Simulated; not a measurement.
# SiH₃+ (singlet): inputs that go wrong at scale of all distances = 0.864

2 inputs are run for SiH₃+ (singlet) as typed; the log has to tell whether the result can be used and what must change.

Method: the settings change from run to run; program: unnamed code, Gaussian basis.

8 further runs of the same task are left out: 2 for a known fault of the program, 6 that didn't finish.

**1. The geometry**

The geometry derives from a PBE0/def2-TZVP stationary point (not a proven minimum). All distances are scaled together.

4 atoms, charge 1, spin multiplicity 1.

Atoms are counted from 1 here; the program's logs count them from 0.

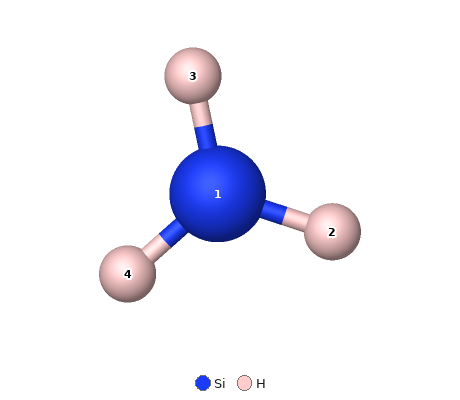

The structure; silicon blue, hydrogen pink; atoms are numbered from 1 in the order of the file.

**2. Input 1**

File in.yaml:

```yaml
crystal:
  periodic: [false, false, false]
  atoms:
    - {symbol: Si, position_ang: [0.000000, 0.000000, 0.000000]}
    - {symbol: H, position_ang: [1.271759, 0.012292, -0.000083]}
    - {symbol: H, position_ang: [-0.646525, 1.095226, -0.002510]}
    - {symbol: H, position_ang: [-0.625234, -1.107519, 0.002593]}
basis:
  gaussian: {orbitals: cc-pVDZ}
total_charge: 1
hamiltonian: {pseudopotentials: {relativity: scalar}}
correlation: {method: fic_mrcisd_q, electrons: valence, active_space: {window: {electrons: 6, orbitals: 3}, states: [{multiplicity: 1, weights: [0.5, 1]}], root: 1}}
```

Run with:

```
$ dft run in.yaml --threads 1 --pin off --events-out ev --progress --plain --max-ram 2393MiB
```

The log of the run:

```text
Functional definition: HF
  name "HF"
  cite "Fock, Z. Phys. 61, 126 (1930) doi:10.1007/BF01340294"
  parent pbe
  exchange = exact_x
  correlation = 0
621 factors; integrals over basis functions are off by at most 1.8e-7 eV
mean field evaluation 1: about -7913.5893 eV, gradient 8.5e0 eV
mean field evaluation 2: about -7913.5899 eV, gradient 8.5e0 eV
mean field evaluation 4: about -7913.9228 eV, gradient 2.0e-1 eV
mean field evaluation 8: about -7913.9232 eV, gradient 1.1e-5 eV
mean field -7913.92320352 eV, -290.8313134795 hartree, gradient 1.0e-6 eV, S^2 0.000000; 0 other end points of the search recorded, 0 dependent functions left out
reference -7913.92320352 eV, -290.8313134795 hartree; 8, 8 occupied and 25, 25 virtual orbitals, 621 factors
Error: 2 states are sought, and the space of determinants holds 1 states of this symmetry and spin
```

It took 0.21 s on 1 thread of Arm Neoverse V2, shared host.

**Diagnosis.** The run stopped with an error. It says: «2 states are sought, and the space of determinants holds 1 states of this symmetry and spin». Cure: ask for fewer states or enlarge the space.

**3. Input 2**

File in.yaml:

```yaml
crystal:
  periodic: [false, false, false]
  atoms:
    - {symbol: Si, position_ang: [0.000000, 0.000000, 0.000000]}
    - {symbol: H, position_ang: [1.271759, 0.012292, -0.000083]}
    - {symbol: H, position_ang: [-0.646525, 1.095226, -0.002510]}
    - {symbol: H, position_ang: [-0.625234, -1.107519, 0.002593]}
basis:
  gaussian: {orbitals: cc-pVDZ}
total_charge: 1
correlation: {method: sc_nevpt2, electrons: all, active_space: {window: {electrons: 3, orbitals: 2}}}
```

The command is unchanged.

The log of the run:

```text
Functional definition: HF
  name "HF"
  cite "Fock, Z. Phys. 61, 126 (1930) doi:10.1007/BF01340294"
  parent pbe
  exchange = exact_x
  correlation = 0
311 factors; integrals over basis functions are off by at most 1.3e-3 eV
mean field evaluation 1: about -7898.8151 eV, gradient 8.5e0 eV
mean field evaluation 2: about -7898.8154 eV, gradient 8.5e0 eV
mean field evaluation 4: about -7899.1489 eV, gradient 2.0e-1 eV
mean field evaluation 8: about -7899.1490 eV, gradient 1.1e-5 eV
mean field -7899.14904750 eV, -290.2883732600 hartree, gradient 1.1e-6 eV, S^2 0.000000; 0 other end points of the search recorded, 0 dependent functions left out
reference -7899.14904750 eV, -290.2883732600 hartree; 8, 8 occupied and 25, 25 virtual orbitals, 311 factors
Error: 3 electrons in 2 orbitals form no window around the highest filled level of the reference
```

Wall time 0.12 s (1 thread of Arm Neoverse V2, shared host).

Diagnosis: The run stopped with an error. The active window can't be built from these electrons and orbitals. Cure: choose counts that fit the spin, the electrons and the basis.

**4. Summary**

| input | level | ended | cause | time |
| --- | --- | --- | --- | --- |
| 1 | MRCISD+Q(6,3)/cc-pVDZ | stopped by an error | 2 states are sought, and the space of determinants holds 1 states of this symmetry and spin | 0.21 s |
| 2 | NEVPT2(3,2)/cc-pVDZ | stopped by an error | the active window can't be built from these electrons and orbitals | 0.12 s |

2 stopped by an error.
